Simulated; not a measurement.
# An interface of Ti on AlN

The task, for AlN: strain Ti to the base's plane, then build the interface, and read its line-up and energy.

Computed with an electronic-structure code (DFT PBE, scalar-relativistic, plane waves, PAW, unless a step's input says otherwise).

1 further run of the same task is left out (set aside as unsound or not needed).

**1. Starting point**

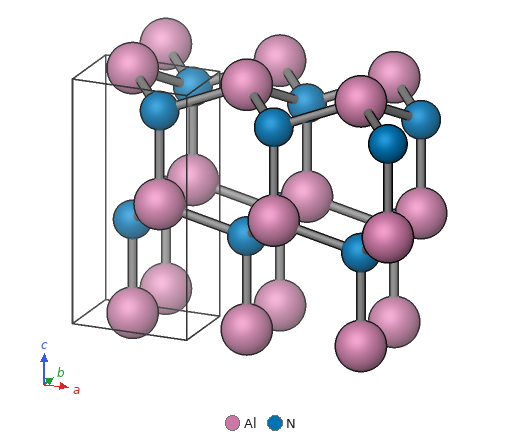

The starting structure, seen slightly off an axis (aluminium pink, nitrogen blue). 3×2×1 cells are drawn. Atoms on the faces are drawn again on the opposite ones.

As a file:

```cif
data_structure
_symmetry_space_group_name_H-M 'P 1'
_symmetry_Int_Tables_number 1
_cell_length_a 3.1302
_cell_length_b 3.1302
_cell_length_c 5.0180
_cell_angle_alpha 90.000
_cell_angle_beta 90.000
_cell_angle_gamma 120.000
_cell_volume 42.58
loop_
_atom_site_label
_atom_site_type_symbol
_atom_site_fract_x
_atom_site_fract_y
_atom_site_fract_z
_atom_site_occupancy
Al1 Al 0.33333 0.66667 0.00173 1
Al2 Al 0.66667 0.33333 0.50173 1
N1 N 0.33333 0.66667 0.38327 1
N2 N 0.66667 0.33333 0.88327 1
```

This cell was relaxed beforehand with the same method: volume 10.65 Å³/atom, gap on the mesh 4.03 eV.

**2. Ti strained to the base's plane**

The (001) plane of Ti is fitted to the (001) plane of AlN, a strain of +6.5 % along x and +6.5 % along y; the third vector and the atoms relax.

The input, input.yaml:

```yaml
crystal:
  lattice:
    - [3.1302395629, 0.0, 0.0]
    - [-1.5651197814, 2.7108669814, 0.0]
    - [0.0, 0.0, 4.3108456014]
  atoms:
    - { symbol: Ti, position: [0.3333333333, 0.6666666667, 0.25] }
    - { symbol: Ti, position: [0.6666666667, 0.3333333333, 0.75] }
basis:
  ecutwfc: 420
kpoints:
  mp_grid: { grid: [12, 12, 8] }
hamiltonian:
  xc: pbe
scf:
  occupations: { method: gaussian, width: 0.1 }
output:
  forces: true
  stress: true
  eigenvalues: true
relax:
  adjacent_minimum: "off"
  f_tol: 0.01
  max_steps: 50
  cell: { fix: [a, b, gamma], stress_tol: 0.1 }
```

Started as:

```sh
$ dft run input.yaml --threads 4 --pin off --max-ram 10240MiB --backend cpu --events-out ev --progress --plain --runs-dir out
```

Log:

```text
Warning: RAYON_NUM_THREADS=4 ignored (pool sized by the plan → 4); use --threads N
Engine: dft, x86_64-unknown-linux-gnu
Pseudopotentials: kind: paw
Pseudopotential: Ti, paw, valence charge 12, recommended cutoff 420 eV (normal), Ti.paw
Functional definition: PBE
  parameter kappa = 0.804
  parameter beta = 0.06672455060314922
  exchange = pbe_x(kappa = kappa, mu = beta*pi^2/3)
  correlation = pbe_c(beta = beta)
Crystal: 2 atoms, lattice volume = 36.580 Å³
Basis set: ecut = 420 eV, 699 PW (Γ), exchange–correlation on 48×48×60 points (8 copies of the dense FFT grid, shifted against one another)
Bands: 16, of which v1, the nominal top of the filled ones, is band 12 counted from 1 (11 counted from 0)
Symmetry: 24 space group operations
Space group: P63/mmc (ITA 194), of the structure as read, at distance tolerance 3.3e-5 Å
k-points: 95 of 1152
Non-local potential: Ti, projectors of the file, l = 0: 3, l = 1: 2, l = 2: 3, l = 3: 1
PAW form: soft (Blöchl's): semilocal exchange-correlation on the pseudo side does not see the compensation charge
PAW one-centre angular grid: Ti, 590 points (default); XC on 64 Gauss nodes
Initial density: superposition of atomic densities (neutral atoms: chi_scale 0, normalization atom), corrected by the library's trained network
Initial wavefunctions: pseudopotential atomic-orbital guess
Functional: x = pbe(κ = 0.804, μ = 0.2195149727645171), c = pbe(β = 0.06672455060314922)
SCF iter   1: F=—  HF=-4999.178259 eV  |F-HF|=—  |Δ(HF+E_count)|=         —  Δρ=7.11e-3  dr2=1.28e-2  ethr=1.77e-3  ⟨swp⟩=3.7  Hψ=6030  notcnv=0
preconditioner: auto → none  [metal: Δε(μ)=0.026 eV  Ē_g=2.745 eV  σ=0.100 eV  W_gap=0.15  n_scr=8 (ndim 8)  ℏωp=17.4 eV  f_vac=0.000  D(μ)=2.48/eV (n_scr^D=22)  sad-step TF]
SCF iter   2: F=—  HF=-4999.174808 eV  |F-HF|=—  |Δ(HF+E_count)|=   3.45e-3  Δρ=3.29e-3  dr2=3.26e-3  ethr=5.32e-5  ⟨swp⟩=1.0  Hψ=2280  notcnv=0
SCF iter   3: F=—  HF=-4999.174159 eV  |F-HF|=—  |Δ(HF+E_count)|=   6.49e-4  Δρ=3.26e-4  dr2=1.76e-5  ethr=1.36e-5  ⟨swp⟩=2.3  Hψ=2135  notcnv=0
SCF iter   4: F=—  HF=-4999.174175 eV  |F-HF|=—  |Δ(HF+E_count)|=   1.57e-5  Δρ=5.15e-5  dr2=5.95e-7  ethr=7.33e-8  ⟨swp⟩=2.0  Hψ=2493  notcnv=0
iter 5 did not close the SCF: its close was put off for the readings that it lacked (scf_convergence_deferred on its scf_iter line)
SCF iter   5: F=-4999.174175 eV  HF=-4999.174175 eV  |F-HF|=4.65e-8  |Δ(HF+E_count)|=   1.74e-7  Δρ=1.73e-5  dr2=7.94e-8  ethr=2.48e-9  ⟨swp⟩=2.4  Hψ=2634  notcnv=0
SCF iter   6: F=-4999.174175 eV  HF=-4999.174175 eV  |F-HF|=5.12e-10  |Δ(HF+E_count)|=   8.45e-9  Δρ=2.62e-6  dr2=1.61e-9  ethr=3.31e-10  ⟨swp⟩=2.1  Hψ=5567  notcnv=0
the search or the solves at the SCF's close seem to have found levels that the self-consistency loop had missed (the run counts 1). By its estimate they hold under 1e-12 electrons; where the run keeps them, the occupations were computed again with them
SCF 1 converged in 6 iterations: F = -4999.174175 eV  dr2 = 1.61e-9
relax step   1: F+E_penalty+E_count = -4999.17417481 eV  Δ(F+E_penalty+E_count) = +0.000e0 eV  max|allowed force component| = 6.476e-17 eV/Å  Δτ_max = 0.0000 Å  P = -4.455 GPa  Ω = 36.580 Å³  fix = [a, b, gamma]  reactions: a -8.188, b -8.188 GPa  (6 SCF iters, dr2 threshold 1.00e-7 eV, accepted)
Crystal: 2 atoms, lattice volume = 37.374 Å³
Basis set: ecut = 420 eV, 723 PW (Γ), exchange–correlation on 48×48×60 points (8 copies of the dense FFT grid, shifted against one another)
Initial density: handed on by an earlier stage of this run
Initial wavefunctions: those handed on with the density
iter 1 solved again at ethr=5.27e-7 eV; its pass at ethr=3.10e-3 eV (dr2=1.27e-4 eV) is discarded
SCF iter   1: F=—  HF=-4999.181252 eV  |F-HF|=—  |Δ(HF+E_count)|=         —  Δρ=9.91e-4  dr2=1.31e-4  ethr=5.27e-7  ⟨swp⟩=2.2  Hψ=11264  notcnv=0
preconditioner: auto → none  [metal: Δε(μ)=0.022 eV  Ē_g=2.668 eV  σ=0.100 eV  W_gap=0.13  n_scr=8 (ndim 8)  ℏωp=17.2 eV  f_vac=0.000  D(μ)=2.73/eV (n_scr^D=22)]
SCF iter   2: F=—  HF=-4999.181237 eV  |F-HF|=—  |Δ(HF+E_count)|=   1.54e-5  Δρ=4.95e-4  dr2=2.50e-5  ethr=5.27e-7  ⟨swp⟩=2.0  Hψ=1795  notcnv=0
SCF iter   3: F=—  HF=-4999.181253 eV  |F-HF|=—  |Δ(HF+E_count)|=   1.64e-5  Δρ=8.55e-5  dr2=2.12e-6  ethr=1.04e-7  ⟨swp⟩=2.0  Hψ=1920  notcnv=0
iter 4 did not close the SCF: its close was put off for the readings that it lacked (scf_convergence_deferred on its scf_iter line)
SCF iter   4: F=-4999.181253 eV  HF=-4999.181253 eV  |F-HF|=9.33e-9  |Δ(HF+E_count)|=   6.22e-7  Δρ=1.41e-5  dr2=4.58e-8  ethr=8.81e-9  ⟨swp⟩=2.1  Hψ=2426  notcnv=0
iter 5 did not close the SCF: its close was put off for the readings that it lacked (scf_convergence_deferred on its scf_iter line)
SCF iter   5: F=-4999.181253 eV  HF=-4999.181253 eV  |F-HF|=2.65e-10  |Δ(HF+E_count)|=   1.69e-9  Δρ=1.68e-6  dr2=6.48e-10  ethr=1.91e-10  ⟨swp⟩=2.0  Hψ=1865  notcnv=0
SCF iter   6: F=-4999.181253 eV  HF=-4999.181253 eV  |F-HF|=3.64e-12  |Δ(HF+E_count)|=  1.27e-10  Δρ=1.82e-7  dr2=2.99e-12  ethr=2.70e-12  ⟨swp⟩=1.1  Hψ=4725  notcnv=0
SCF 2 converged in 6 iterations: F = -4999.181253 eV  dr2 = 2.99e-12
relax step   2: F+E_penalty+E_count = -4999.18125277 eV  Δ(F+E_penalty+E_count) = -7.078e-3 eV  max|allowed force component| = 3.146e-16 eV/Å  Δτ_max = 0.0000 Å  P = -6.508 GPa  Ω = 37.374 Å³  energy of the carried Pulay correction = -6.723e-5 eV  fix = [a, b, gamma]  reactions: a -9.714, b -9.714 GPa  (6 SCF iters, dr2 threshold 2.00e-7 eV, accepted)
Initial wavefunctions: pseudopotential atomic-orbital guess (no wavefunctions were taken with the density)
iter 1 solved again at ethr=1.60e-9 eV; its pass at ethr=3.10e-3 eV (dr2=3.83e-7 eV) is discarded
SCF iter   1: F=—  HF=-4999.181322 eV  |F-HF|=—  |Δ(HF+E_count)|=         —  Δρ=1.86e-4  dr2=2.80e-7  ethr=1.60e-9  ⟨swp⟩=3.0  Hψ=10584  notcnv=0
preconditioner: auto → none  [metal: Δε(μ)=0.023 eV  Ē_g=2.670 eV  σ=0.100 eV  W_gap=0.13  n_scr=8 (ndim 8)  ℏωp=17.2 eV  f_vac=0.000  D(μ)=2.73/eV (n_scr^D=22)]
SCF iter   2: F=—  HF=-4999.181305 eV  |F-HF|=—  |Δ(HF+E_count)|=   1.75e-5  Δρ=9.29e-5  dr2=6.95e-8  ethr=1.17e-9  ⟨swp⟩=1.0  Hψ=1520  notcnv=0
SCF iter   3: F=—  HF=-4999.181313 eV  |F-HF|=—  |Δ(HF+E_count)|=   7.97e-6  Δρ=1.63e-6  dr2=7.56e-10  ethr=2.90e-10  ⟨swp⟩=1.0  Hψ=1520  notcnv=0
iter 4 did not close the SCF: its close was put off for the readings that it lacked (scf_convergence_deferred on its scf_iter line)
SCF iter   4: F=-4999.181313 eV  HF=-4999.181313 eV  |F-HF|=1.00e-11  |Δ(HF+E_count)|=  3.66e-10  Δρ=3.44e-7  dr2=1.68e-11  ethr=3.15e-12  ⟨swp⟩=3.0  Hψ=2787  notcnv=0
iter 5 did not close the SCF: its close was put off for the readings that it lacked (scf_convergence_deferred on its scf_iter line)
SCF iter   5: F=-4999.181313 eV  HF=-4999.181313 eV  |F-HF|=9.09e-13  |Δ(HF+E_count)|=  1.36e-11  Δρ=7.45e-8  dr2=1.45e-12  ethr=1.00e-12  ⟨swp⟩=1.0  Hψ=1520  notcnv=0
iter 6 did not close the SCF: its close was put off for the readings that it lacked (scf_convergence_deferred on its scf_iter line)
SCF iter   6: F=-4999.181313 eV  HF=-4999.181313 eV  |F-HF|=0.00e0  |Δ(HF+E_count)|=  9.09e-13  Δρ=1.84e-8  dr2=4.75e-14  ethr=1.00e-12  ⟨swp⟩=1.0  Hψ=1520  notcnv=0
iter 7 did not close the SCF: its close was put off for the readings that it lacked (scf_convergence_deferred on its scf_iter line)
SCF iter   7: F=-4999.181313 eV  HF=-4999.181313 eV  |F-HF|=0.00e0  |Δ(HF+E_count)|=  1.82e-12  Δρ=3.11e-9  dr2=1.89e-15  ethr=1.00e-12  ⟨swp⟩=1.0  Hψ=1520  notcnv=0
SCF iter   8: F=-4999.181313 eV  HF=-4999.181313 eV  |F-HF|=9.09e-13  |Δ(HF+E_count)|=    0.00e0  Δρ=5.68e-10  dr2=9.33e-17  ethr=1.00e-12  ⟨swp⟩=1.0  Hψ=3420  notcnv=0
SCF 3 converged in 8 iterations: F = -4999.181313 eV  dr2 = 9.33e-17
relax step   3: F+E_penalty+E_count = -4999.18131256 eV  Δ(F+E_penalty+E_count) = -5.978e-5 eV  max|allowed force component| = 6.106e-16 eV/Å  Δτ_max = 0.0000 Å  P = -6.509 GPa  Ω = 37.374 Å³  fix = [a, b, gamma]  reactions: a -9.716, b -9.716 GPa  stress off target by 9.56e-2 GPa on what of the cell is left free  SCF on the basis re-selected at this cell (its energy is not comparable with the rows above)  (8 SCF iters)
basis re-selected at this cell: Δ(F+E_penalty+E_count) = -5.978e-5 eV, ΔP = -0.001 GPa vs the last step (what re-selecting the basis moved, of the pressure what is left beyond the Pulay correction that the steps carried, after the strain that the cell walked since its last selection, with what the two solves' SCF thresholds leave and, on support functions, any second-order correction that the steps lacked; it is no measure of the basis error at this ecutwfc). This SCF's stress stands 9.56e-2 GPa from its target on what of the cell is left free (relax.cell.stress_tol is 1.00e-1 GPa) and its largest allowed force component is 6.11e-16 eV/Å (relax.f_tol is 1.00e-2 eV/Å): within both
SCF converged after 8 iterations
Free energy (F): -4999.181313 eV
Harris-Foulkes:  -4999.181313 eV  (|F-HF|=9.09e-13)
Internal energy: -4999.167682 eV  (E = F + TS)
E sigma→0 (E₀):  -4999.174497 eV
Entropy (-TS):   -0.013631 eV (-6.815 meV/atom)
Fermi energy:    12.269508 eV
--- Per-component energies (eV) ---
  E_band       = -343.918473
  E_kinetic    = 541.428614
  E_local      = -1716.770193  (includes V_loc(G=0)·N_el)
  E_nonlocal   = 16.195831
  E_hartree    = 699.335228
  E_xc         = -193.743365
  E_vxc        = -242.259689  (∫ρ·V_xc dr)
  E_paw        = -2094.811193  (= ΣΔE_a)
  E_vpaw       = -341.183747  (= ΣTr[D̂ρ^β])
  E_aug_tail   = 0.000256  (compensation charges beyond the density's cutoff)
  E_ewald      = -2250.802860
  E_smearing   = -0.013631  (= −TS)
  E_closure    = 0.000000  (closes the sum)
  Σ components = -4999.181313   (vs F -4999.181313, Δ=0.00e0)
--- Forces (eV/Å), atoms counted from 1 ---
  atom   1  Ti    -0.00000000     0.00000000     0.00000000
  atom   2  Ti     0.00000000    -0.00000000    -0.00000000
  max |Σ_I F_I| component: 3.70e-17 eV/Å
--- Stress (GPa, compression-positive) ---
       -9.715778       0.000000       0.000000
        0.000000      -9.715778       0.000000
        0.000000       0.000000      -0.095641
  P = ⅓ Tr σ = -6.5091 GPa (-65.091 kbar)
--- Band table (eV; the first three rows and the last of 95) ---
  k-point 0: bands = ["-44.7049", "-44.5522", "-21.2970", "-20.7845", "-20.7845", "-20.6407", "-20.6407", "-20.6097", "6.2698", "9.8107", "12.8493", "12.8493", "13.2520", "13.2520", "13.4887", "13.4887"]
  k-point 1: bands = ["-44.6992", "-44.5580", "-21.2720", "-20.7791", "-20.7791", "-20.6462", "-20.6462", "-20.6372", "6.4158", "9.7809", "12.6693", "12.6693", "13.3590", "13.3590", "13.5396", "13.5396"]
  k-point 2: bands = ["-44.6828", "-44.5747", "-21.2004", "-20.7636", "-20.7636", "-20.7148", "-20.6619", "-20.6619", "6.8406", "9.6006", "12.4952", "12.4952", "13.0257", "13.0711", "13.0711", "13.4325"]
  k-point 94: bands = ["-44.5919", "-44.5919", "-21.1406", "-21.1406", "-20.8861", "-20.8861", "-20.6641", "-20.6641", "11.0536", "11.0536", "11.3060", "11.3060", "12.0103", "12.0103", "13.9001", "13.9001"]
--- Relaxed structure (2 steps of the walk, 2 accepted, 1 SCFs on fresh bases) ---
  F+E_penalty+E_count = -4999.18131256 eV   max|allowed force component| = 6.106e-16 eV/Å   (the final SCF, on the basis selected at the relaxed cell)
  cell:  # Å, volume = 37.3742 Å³
    - [3.1302395628985584, -2.8867542682474905e-11, -1.1590837503419171e-29]
    - [-1.5651197814242792, 2.7108669814156823, 1.0884618417503548e-18]
    - [0.0, 1.7308820296121207e-18, 4.404387997363001]
  atoms:
    - { symbol: Ti, position: [0.3333333333333333, 0.6666666666666667, 0.25] }
    - { symbol: Ti, position: [0.6666666666666666, 0.33333333333333337, 0.7499999999999999] }
```

It took 3.8 s on 4 threads of AMD EPYC 7R43 (Zen 3), shared host; peak memory 0.43 GiB.

Step by step:

```csv
step,energy from step 1 (eV/cell),largest force component (eV/Å),pressure (GPa),volume (Å³)
1,0.0000,0.0000,-4.46,36.58
2,-0.0071,0.0000,-6.51,37.37
3,-0.0071,0.0000,-6.51,37.37
```

Step 1 is the start. Step 3 repeats the geometry before it on a plane-wave basis chosen anew for that cell, so its energy need not be comparable with the rows above.

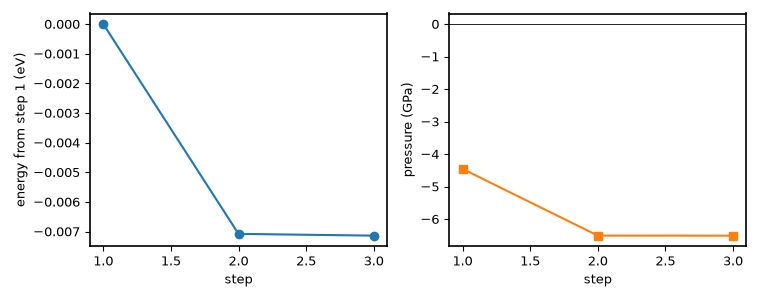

Energy and pressure along the relaxation.

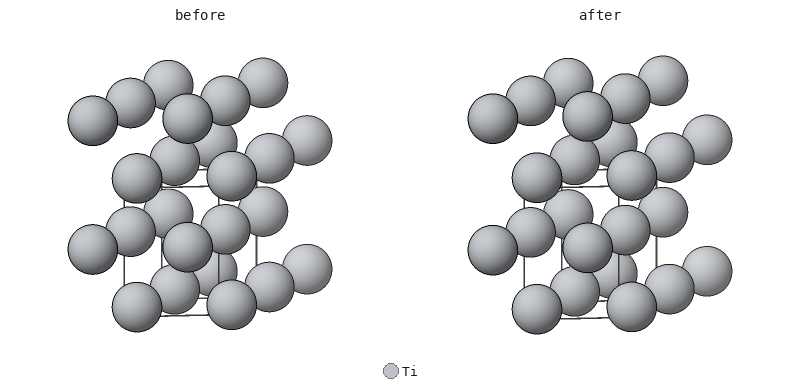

The structure before (left) and after (right) the relaxation, drawn at the same scale.

|  | before | after | change |
| --- | --- | --- | --- |
| a (Å) | 3.130 | 3.130 | 0.0 % |
| b (Å) | 3.130 | 3.130 | 0.0 % |
| c (Å) | 4.311 | 4.404 | +2.2 % |
| volume (Å³/atom) | 18.29 | 18.69 | +2.2 % |
| shortest distance (Å) | 2.813 | 2.849 | +1.3 % |
| space group (0.01 Å) | P6_3/mmc | P6_3/mmc | same |

The run keeps the 24 symmetry operations of the start, so it could not have lowered the symmetry.

The pressure that remains comes from the held plane.

**3. Single point of the strained film**

input.yaml: that of step 2 with these lines changed.

```diff
@@ -4,3 +4,3 @@
     - [-1.5651197814, 2.7108669814, 0.0]
-    - [0.0, 0.0, 4.3108456014]
+    - [0.0, 0.0, 4.4043879974]
   atoms:
@@ -20,6 +20 @@
   eigenvalues: true
-relax:
-  adjacent_minimum: "off"
-  f_tol: 0.01
-  max_steps: 50
-  cell: { fix: [a, b, gamma], stress_tol: 0.1 }
```

Started as:

```sh
$ dft run input.yaml --threads 4 --pin off --max-ram 10240MiB --backend cpu --events-out ev --progress --plain --runs-dir out
```

Log (excerpt; [...] marks lines left out):

```text
Warning: RAYON_NUM_THREADS=4 ignored (pool sized by the plan → 4); use --threads N
[...]
[... 3 set-up lines as earlier in the session ...]
[...]
Crystal: 2 atoms, lattice volume = 37.374 Å³
Basis set: ecut = 420 eV, 723 PW (Γ), exchange–correlation on 48×48×60 points (8 copies of the dense FFT grid, shifted against one another)
[...]
  atom   2  Ti     0.00000000    -0.00000000     0.00000000
[...]
--- Stress (GPa, compression-positive) ---
       -9.715743      -0.000000       0.000000
       -0.000000      -9.715743      -0.000000
        0.000000      -0.000000      -0.095697
  P = ⅓ Tr σ = -6.5091 GPa (-65.091 kbar)
--- Band table (eV; the first three rows and the last of 95) ---
  k-point 0: bands = ["-44.7050", "-44.5522", "-21.2970", "-20.7846", "-20.7846", "-20.6408", "-20.6408", "-20.6098", "6.2698", "9.8107", "12.8493", "12.8493", "13.2519", "13.2519", "13.4887", "13.4887"]
[...]
```

Run time: 1.1 s. Hardware: 4 threads of AMD EPYC 7R43 (Zen 3), shared host; peak memory 0.41 GiB.

**4. Building the stack**

4 atoms of Ti (001) lie on 8 atoms of AlN (001), repeated as a superlattice. The planes that meet are Al and Ti at one interface, N and Ti at the other. The film is shifted by (0, 0) of the plane's vectors.

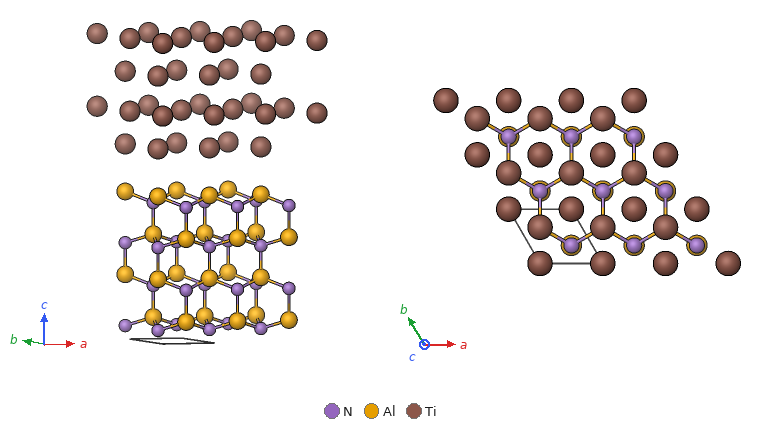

The stack as built, seen from the side (left, normal up) and from above (right); nitrogen purple, aluminium amber, titanium brown. 3×3 surface cells are drawn (two deep in side views), with atoms on the cell's edges repeated; the outline under the slab is one cell, and the vacuum is left out.

(Continued in part 2 of 3.)
